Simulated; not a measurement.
**LiF (Fm-3m): In_Li, q = 0**

Wanted: the geometry of In_Li at charge 0 in LiF (Fm-3m), and the states that it brings. We take a cell of 54 host atoms with 1 Li taken out and 1 In put in.

Main program and level: unnamed code; plane-wave PAW DFT, PBEsol; relaxation and single points of a defect supercell.

### Step 1. Set-up

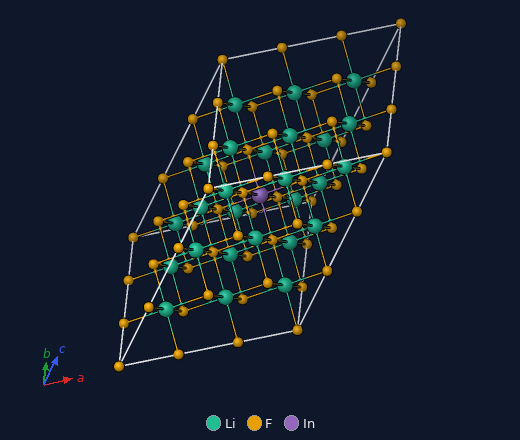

The starting structure, seen from a free direction (lithium teal, fluorine orange, indium purple). Bonds to atoms that aren't drawn are left out. Some periodic images of atoms are drawn too.

The cell holds 54 atoms: 26 Li, 27 F and 1 In. Its edges and angles: a = 8.499 Å, b = 8.499 Å, c = 8.499 Å, α = 60.0°, β = 60.0°, γ = 60.0°. It derives from LiF (space group Fm-3m). Nearest the centre at fractional (0.667, 0.667, 0.333): In51 at 0.00 Å, F28 at 2.00 Å, F34 at 2.00 Å, F32 at 2.00 Å, F44 at 2.00 Å, F46 at 2.00 Å, F50 at 2.00 Å, Li13 at 2.83 Å.

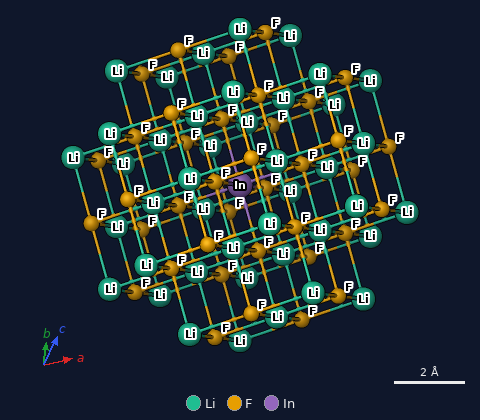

The atoms within 5 Å of the centre.

Structure file:

```xyz
54
Lattice="0.0000 6.0099 6.0099 6.0099 0.0000 6.0099 6.0099 6.0099 0.0000" Properties=species:S:1:pos:R:3 pbc="T T T"
Li    0.0000    0.0000    0.0000
F     2.0033    2.0033    2.0033
Li    2.0033    2.0033    0.0000
F     4.0066    4.0066    2.0033
Li    4.0066    4.0066    0.0000
F     6.0099    6.0099    2.0033
Li    2.0033    0.0000    2.0033
F     4.0066    2.0033    4.0066
Li    4.0066    2.0033    2.0033
F     6.0099    4.0066    4.0066
Li    6.0099    4.0066    2.0033
F     8.0132    6.0099    4.0066
Li    4.0066    0.0000    4.0066
F     6.0099    2.0033    6.0099
Li    6.0099    2.0033    4.0066
F     8.0132    4.0066    6.0099
Li    8.0132    4.0066    4.0066
F    10.0165    6.0099    6.0099
Li    0.0000    2.0033    2.0033
F     2.0033    4.0066    4.0066
Li    2.0033    4.0066    2.0033
F     4.0066    6.0099    4.0066
Li    4.0066    6.0099    2.0033
F     6.0099    8.0132    4.0066
Li    2.0033    2.0033    4.0066
F     4.0066    4.0066    6.0099
Li    4.0066    4.0066    4.0066
F     6.0099    6.0099    6.0099
Li    6.0099    6.0099    4.0066
F     8.0132    8.0132    6.0099
Li    4.0066    2.0033    6.0099
F     6.0099    4.0066    8.0132
Li    6.0099    4.0066    6.0099
F     8.0132    6.0099    8.0132
Li    8.0132    6.0099    6.0099
F    10.0165    8.0132    8.0132
Li    0.0000    4.0066    4.0066
F     2.0033    6.0099    6.0099
Li    2.0033    6.0099    4.0066
F     4.0066    8.0132    6.0099
Li    4.0066    8.0132    4.0066
F     6.0099   10.0165    6.0099
Li    2.0033    4.0066    6.0099
F     4.0066    6.0099    8.0132
Li    4.0066    6.0099    6.0099
F     6.0099    8.0132    8.0132
Li    6.0099    8.0132    6.0099
F     8.0132   10.0165    8.0132
Li    4.0066    4.0066    8.0132
F     6.0099    6.0099   10.0165
In    6.0099    6.0099    8.0132
F     8.0132    8.0132   10.0165
Li    8.0132    8.0132    8.0132
F    10.0165   10.0165   10.0165
```

Known beforehand: the electronic dielectric constant, 2.09, and the static one, 9.46, from a response run on this crystal (DFPT, PBEsol) at that run's own cell.

The cell's shortest repeat is 8.5 Å.

### Step 2. Relaxing the atoms, PBEsol

Each atom starts 0.05 Å or so off its site in a random direction: a symmetric start keeps its symmetry, and would miss off-centre moves and Jahn–Teller distortions. Forces are taken at one point at (¼, ¼, ¼).

Contents of q0.relax/input.yaml:

```yaml
crystal:
  lattice:
    - [0.0, 2.00329385, 2.00329385]
    - [2.00329385, 0.0, 2.00329385]
    - [2.00329385, 2.00329385, 0.0]
  atoms:
    - { symbol: Li, position: [0.0, 0.0, 0.0] }
    - { symbol: F, position: [0.5, 0.5, 0.5] }
  supercell: [3, 3, 3]
  defects: [{ substitution: { at: 50, symbol: In } }]
basis:
  ecutwfc: 420
  xc_grid: 2
hamiltonian:
  xc: pbesol
  pseudopotentials: { kind: paw, paw: { folder: soft_1 }, xc_functional: pbe }
kpoints:
  mp_grid: { grid: [1, 1, 1], shift: [0.25, 0.25, 0.25] }
scf:
  occupations: { method: fixed }
  max_iter: 100
output:
  forces: true
  charged_corrections: { epsilon: 2.09, static_epsilon: 9.46 }
relax:
  f_tol: 0.02
  max_steps: 80
  random_displacement: { amplitude: 0.05, seed: 7811 }
checkpoint:
  write: "../q0.relax.run"
  compress: false
  write_wavefunctions: true
  write_every: 100000
```

Started as:

```console
dft run input.yaml --threads 4 --pin off --max-ram 7536MiB --backend cpu --events-out ev --progress --plain --runs-dir out
```

Numbers of over 12 decimals in the logs are rounded to 6 here.

What it wrote:

```text
[... repeated set-up lines and file paths are left out, and long positions are rounded to six places ...]
Engine: dft, aarch64-unknown-linux-gnu
Pseudopotentials: kind: paw
Pseudopotential: Li, paw, valence charge 3, recommended cutoff 420 eV (normal), soft_1/Li.paw
Pseudopotential: F, paw, valence charge 7, recommended cutoff 420 eV (normal), soft_1/F.paw
Pseudopotential: In, paw, valence charge 13, recommended cutoff 420 eV (normal), soft_1/In.paw
Functional definition: PBEsol
  exchange = pbesol_x
  correlation = pbesol_c
Crystal: 54 atoms, lattice volume = 434.138 Å³
Basis set: ecut = 420 eV, 8441 PW (Γ), exchange–correlation on 120×120×120 points (8 copies of the dense FFT grid, shifted against one another)
Bands: 194, of which v1, the nominal top of the filled ones, is band 140 counted from 1 (139 counted from 0)
Symmetry: 1 space group operations
k-points: 1
Non-local potential: Li, projectors of the file, l = 0: 3, l = 1: 2, l = 2: 1
Non-local potential: F, projectors of the file, l = 0: 2, l = 1: 2, l = 2: 1
Non-local potential: In, projectors of the file, l = 0: 2, l = 1: 2, l = 2: 2, l = 3: 1
PAW form: soft (Blöchl's): semilocal exchange-correlation on the pseudo side does not see the compensation charge
PAW frozen core: F, regenerated for the run's functional, and the local potential with it (the file was generated under x = pbe(κ = 0.804, μ = 0.219515), c = pbe(β = 0.066725))
PAW frozen core: In, regenerated for the run's functional, and the local potential with it (the file was generated under x = pbe(κ = 0.804, μ = 0.219515), c = pbe(β = 0.066725))
PAW one-centre angular grid: Li, 110 points (default); XC on 64 Gauss nodes
PAW one-centre angular grid: F, 110 points (default); XC on 64 Gauss nodes
PAW one-centre angular grid: In, 590 points (default); XC on 64 Gauss nodes
Initial density: superposition of atomic densities (chi_scale 0.1, normalization cell, long waves kept (reshape's long-wave potential 0.52 eV rms))
Initial wavefunctions: pseudopotential atomic-orbital guess
Functional: x = pbesol(κ = 0.804, μ = 0.123457), c = pbesol(β = 0.046)
SCF iter   1: F=—  HF=-32492.388738 eV  |F-HF|=—  |Δ(HF+E_count)|=         —  Δρ=7.82e-2  dr2=2.44e1  ethr=3.10e-3  ⟨swp⟩=4.0  Hψ=614  notcnv=0  defer=52
preconditioner: auto → Resta (q_TF=auto, 2.536 Å⁻¹)  ε∞=2.8  [insulator: Δε(μ)=3.180 eV  Ē_g=19.542 eV  n_scr=112 (ndim 8)  ℏωp=26.6 eV  f_vac=0.000  ε∞_Penn≈2.8]
SCF iter   2: F=—  HF=-32487.849514 eV  |F-HF|=—  |Δ(HF+E_count)|=    4.54e0  Δρ=3.59e-2  dr2=4.15e0  ethr=3.10e-3  ⟨swp⟩=3.0  Hψ=300  notcnv=0  defer=47
SCF iter   3: F=—  HF=-32487.857710 eV  |F-HF|=—  |Δ(HF+E_count)|=   8.20e-3  Δρ=1.36e-2  dr2=5.81e-1  ethr=1.48e-3  ⟨swp⟩=2.0  Hψ=293  notcnv=0  defer=50
SCF iter   4: F=—  HF=-32487.838409 eV  |F-HF|=—  |Δ(HF+E_count)|=   1.93e-2  Δρ=3.39e-3  dr2=4.38e-2  ethr=2.08e-4  ⟨swp⟩=2.0  Hψ=247  notcnv=0  defer=51
SCF iter   5: F=—  HF=-32487.847664 eV  |F-HF|=—  |Δ(HF+E_count)|=   9.26e-3  Δρ=9.03e-4  dr2=2.32e-3  ethr=1.56e-5  ⟨swp⟩=2.0  Hψ=235  notcnv=0  defer=52
SCF iter   6: F=—  HF=-32487.850439 eV  |F-HF|=—  |Δ(HF+E_count)|=   2.78e-3  Δρ=5.66e-4  dr2=8.23e-4  ethr=8.28e-7  ⟨swp⟩=2.0  Hψ=264  notcnv=0  defer=52
SCF iter   7: F=—  HF=-32487.850252 eV  |F-HF|=—  |Δ(HF+E_count)|=   1.87e-4  Δρ=8.38e-5  dr2=2.49e-5  ethr=2.94e-7  ⟨swp⟩=2.0  Hψ=262  notcnv=0  defer=52
SCF iter   8: F=-32487.850263 eV  HF=-32487.850264 eV  |F-HF|=1.04e-6  |Δ(HF+E_count)|=   1.25e-5  Δρ=2.62e-5  dr2=2.30e-6  ethr=3.57e-9  ⟨swp⟩=4.0  Hψ=520  notcnv=0
SCF 1 converged in 8 iterations: F = -32487.850263 eV  dr2 = 2.30e-6
  greatest PAW one-centre occupation: 1.000 electrons in one spin orbital (limit 2), on the Li atom at site 52 (counted from 0), in its partial waves of l = 0
relax step   1: F+E_penalty+E_count = -32487.85026331 eV  Δ(F+E_penalty+E_count) = +0.000e0 eV  max|allowed force component| = 5.683e0 eV/Å  Δτ_max = 0.0000 Å  (8 SCF iters, dr2 threshold 1.00e-5 eV, accepted)
[... the SCF cycles and remarks between the steps are left out from here to the last step ...]
relax step   2: F+E_penalty+E_count = -32491.85797457 eV  Δ(F+E_penalty+E_count) = -4.008e0 eV  max|allowed force component| = 2.421e0 eV/Å  Δτ_max = 0.1866 Å  (6 SCF iters, dr2 threshold 1.00e-4 eV, accepted)
relax step   3: F+E_penalty+E_count = -32492.89760517 eV  Δ(F+E_penalty+E_count) = -1.040e0 eV  max|allowed force component| = 4.004e-1 eV/Å  Δτ_max = 0.1757 Å  (6 SCF iters, dr2 threshold 1.00e-4 eV, accepted)
relax step   4: F+E_penalty+E_count = -32492.92133137 eV  Δ(F+E_penalty+E_count) = -2.373e-2 eV  max|allowed force component| = 1.066e-1 eV/Å  Δτ_max = 0.0376 Å  (5 SCF iters, dr2 threshold 1.00e-5 eV, accepted)
relax step   5: F+E_penalty+E_count = -32492.93954422 eV  Δ(F+E_penalty+E_count) = -1.821e-2 eV  max|allowed force component| = 2.387e-2 eV/Å  Δτ_max = 0.0209 Å  (6 SCF iters, dr2 threshold 7.10e-7 eV, accepted)
SCF iter   1: F=—  HF=-32492.940295 eV  |F-HF|=—  |Δ(HF+E_count)|=         —  Δρ=4.85e-4  dr2=7.29e-4  ethr=2.45e-6  ⟨swp⟩=4.0  Hψ=358  notcnv=0  defer=51
SCF iter   2: F=—  HF=-32492.940326 eV  |F-HF|=—  |Δ(HF+E_count)|=   3.16e-5  Δρ=2.54e-4  dr2=2.17e-4  ethr=2.60e-7  ⟨swp⟩=1.0  Hψ=202  notcnv=0  defer=50
SCF iter   3: F=—  HF=-32492.940321 eV  |F-HF|=—  |Δ(HF+E_count)|=   5.82e-6  Δρ=7.06e-5  dr2=1.43e-5  ethr=7.73e-8  ⟨swp⟩=2.0  Hψ=270  notcnv=0  defer=50
SCF iter   4: F=—  HF=-32492.940727 eV  |F-HF|=—  |Δ(HF+E_count)|=   4.07e-4  Δρ=1.99e-5  dr2=1.03e-6  ethr=5.11e-9  ⟨swp⟩=2.0  Hψ=257  notcnv=0  defer=50
SCF iter   5: F=—  HF=-32492.940728 eV  |F-HF|=—  |Δ(HF+E_count)|=   2.47e-7  Δρ=6.12e-6  dr2=1.02e-7  ethr=3.67e-10  ⟨swp⟩=2.0  Hψ=255  notcnv=0  defer=50
SCF iter   6: F=-32492.940728 eV  HF=-32492.940728 eV  |F-HF|=1.47e-8  |Δ(HF+E_count)|=   5.60e-8  Δρ=3.07e-6  dr2=2.38e-8  ethr=3.57e-11  ⟨swp⟩=3.0  Hψ=478  notcnv=0
SCF 6 converged in 6 iterations: F = -32492.940728 eV  dr2 = 2.38e-8
relax step   6: F+E_penalty+E_count = -32492.94072774 eV  Δ(F+E_penalty+E_count) = -1.184e-3 eV  max|allowed force component| = 1.112e-2 eV/Å  Δτ_max = 0.0041 Å  (6 SCF iters, accepted)
NSCF: frozen V_eff on 1 k-points
the band table was solved once a step of the walk had ended and its energy, with any forces and stress, was formed, with the checks that follow a solve (943 applications of the Hamiltonian). They found nothing against the state; [...]
SCF converged after 6 iterations
Free energy (F): -32492.940728 eV
Harris-Foulkes:  -32492.940728 eV  (|F-HF|=1.47e-8)
Internal energy: -32492.940728 eV  (E = F + TS)
E sigma→0 (E₀):  -32492.940728 eV
Fermi energy:    6.185705 eV
--- Per-component energies (eV) ---
  E_band       = -2965.070368
  E_kinetic    = 6040.795489
  E_local      = -18085.151772  (includes V_loc(G=0)·N_el)
  E_nonlocal   = 2191.946405
  E_hartree    = 6317.771999
  E_xc         = -2458.234725
  E_vxc        = -3082.008630  (∫ρ·V_xc dr)
  E_paw        = -10075.587841  (= ΣΔE_a)
  E_vpaw       = -2666.233037  (= ΣTr[D̂ρ^β])
  E_aug_tail   = 0.026596  (compensation charges beyond the density's cutoff)
  E_ewald      = -16425.888733
  E_core_change = 1.381855  (= ΣΔE_core)
  E_smearing   = -0.000000  (= −TS)
  E_closure    = -0.000000  (closes the sum)
  Σ components = -32492.940728   (vs F -32492.940728, Δ=0.00e0)
--- Forces (eV/Å), atoms counted from 1 ---
  atom   1  Li    -0.00191746    -0.00226874     0.00044326
  atom   2  F     -0.00304028    -0.00007958     0.00003257
  [... 25 atoms left out ...]
  atom  28  F     -0.00911818    -0.00530566    -0.00128549
  [... 3 atoms left out ...]
  atom  32  F     -0.00422922     0.00383184    -0.00005225
  [... 1 atom left out ...]
  atom  34  F      0.00257061    -0.00523660    -0.00167626
  atom  35  Li     0.00340932     0.00343003     0.00832023
  [... 8 atoms left out ...]
  atom  44  F      0.00597332     0.00325862    -0.00418331
  [... 1 atom left out ...]
  atom  46  F     -0.00041887     0.00026046    -0.01030456
  atom  47  Li     0.00389661    -0.00553223     0.00822441
  [... 2 atoms left out ...]
  atom  50  F      0.00373531     0.00654033    -0.00572170
  atom  51  In    -0.00527377    -0.00452725     0.00573606
  [... 1 atom left out ...]
  atom  53  Li    -0.00349086     0.00036773     0.00285132
  [... 1 atom left out ...]
  max |Σ_I F_I| component: 6.23e-5 eV/Å
--- Band table (eV) ---
  k-point 0: bands = ["-38.5755", "-38.5547", "-38.5473", "-38.5467", [... 186 left out ...] "18.9604", "19.1235", "19.1849", "19.1895"]
--- Relaxed structure (6 steps of the walk, 6 accepted, 0 SCFs on fresh bases) ---
  F+E_penalty+E_count = -32492.94072774 eV   max|allowed force component| = 1.112e-2 eV/Å
  atoms:
    - { symbol: Li, position: [0.006725, 0.006100, -0.006443] }
    - { symbol: F, position: [0.166587, 0.166484, 0.166267] }
    [... 25 atoms left out ...]
    - { symbol: F, position: [0.473490, 0.473601, 0.526776] }
    [... 3 atoms left out ...]
    - { symbol: F, position: [0.473673, 0.859424, 0.140556] }
    [... 1 atom left out ...]
    - { symbol: F, position: [0.475126, 0.859172, 0.525683] }
    - { symbol: Li, position: [0.323708, 0.665860, 0.676034] }
    [... 8 atoms left out ...]
    - { symbol: F, position: [0.859640, 0.473910, 0.139522] }
    [... 1 atom left out ...]
    - { symbol: F, position: [0.860337, 0.474781, 0.525318] }
    - { symbol: Li, position: [0.666579, 0.323130, 0.676323] }
    [... 2 atoms left out ...]
    - { symbol: F, position: [0.859104, 0.859347, 0.140353] }
    - { symbol: In, position: [0.666589, 0.665828, 0.333543] }
    [... 1 atom left out ...]
    - { symbol: Li, position: [0.666677, 0.666598, 0.675829] }
    [... 1 atom left out ...]
```

Run time: 22 s. Hardware: 4 threads of Arm Neoverse V1, shared host; peak memory 0.83 GiB; 82 s of CPU time.

Relaxation path:

```
step  energy less that of the first step (eV)  largest force component (eV/Å)
   1                                   0.0000                          5.6832
   2                                  -4.0077                          2.4209
   3                                  -5.0473                          0.4004
   4                                  -5.0711                          0.1066
   5                                  -5.0893                          0.0239
   6                                  -5.0905                          0.0111
```

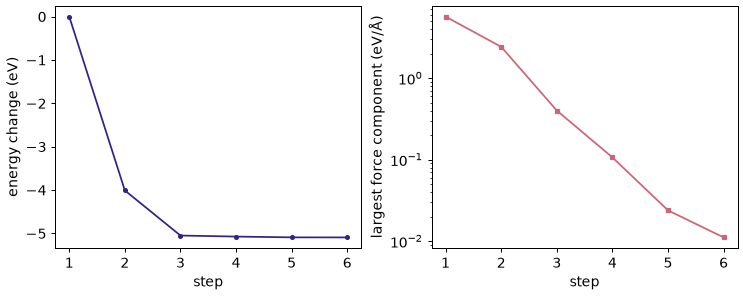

Energy and largest force along the relaxation.

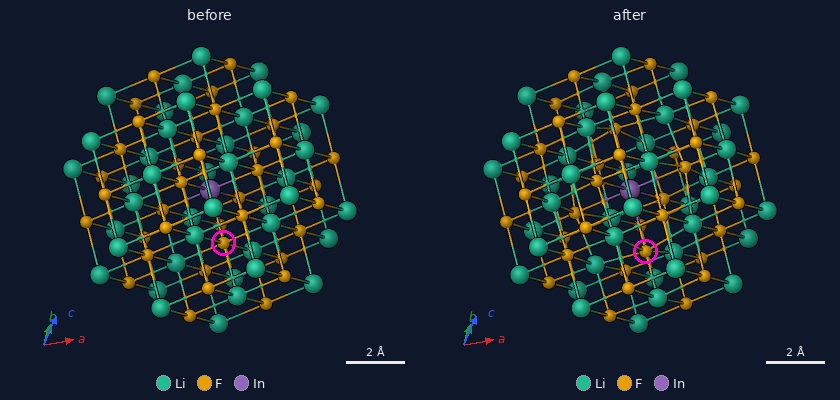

Before and after: the atoms that start within 5 Å of the centre. F44, which moves most, is ringed if it is among them.

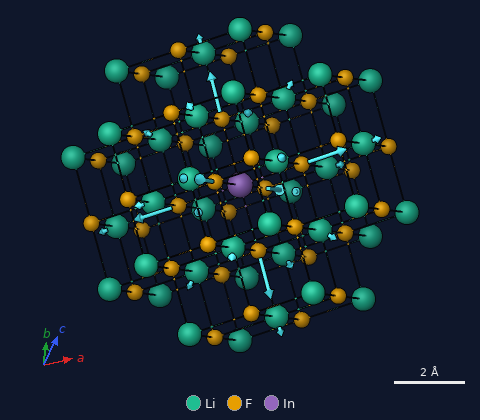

Displacements in the relaxation from the typed sites near the centre, exaggerated, the mean shift taken out; the longest in the cell stands for 0.32 Å.

The atoms that moved most (Å, from the sites as typed, ahead of the random displacement, the mean shift of all atoms taken out):

```
atom      dx      dy      dz  length
 F44  -0.317  -0.004   0.002   0.317
 F28   0.005   0.002  -0.317   0.317
 F46   0.003   0.315   0.012   0.315
 F32   0.003  -0.315   0.000   0.315
 F34   0.312   0.005   0.007   0.313
 F50   0.001  -0.003   0.312   0.312
Li47   0.000   0.058  -0.061   0.084
Li35   0.054  -0.001  -0.062   0.082
```

The largest force component ends at 0.0111 eV/Å, within the tolerance of 0.02 eV/Å. The energy fell by 5.09 eV, counted from the randomly displaced start.

Neighbours of In51 at the end:

```
atom  distance (Å)
 F28         2.316
 F34         2.317
 F46         2.317
 F32         2.319
 F44         2.319
 F50         2.320
Li45         2.909
Li33         2.912
Li49         2.912
Li35         2.913
Li53         2.913
Li47         2.913
 Li9         2.913
Li15         2.914
Li13         2.915
Li37         2.915
```

(Part 1 of 2 ends here.)

[Logs are printed without paths, hosts, clocks, repeated set-up lines and the standing remarks that a program may print on its own settings, such as how far it seeks lower states.]

[Hosts, paths, dates, database ids (printed as entryN), source tags and the programs' standing remarks are cut or masked in the printed files.]

[A defect's name tells the site on which it was built; relaxed atoms can leave that site.]

[For some hosts the program warned that the k-mesh of the response run may be too coarse for force constants and the static dielectric constant; such warnings are not shown here.]
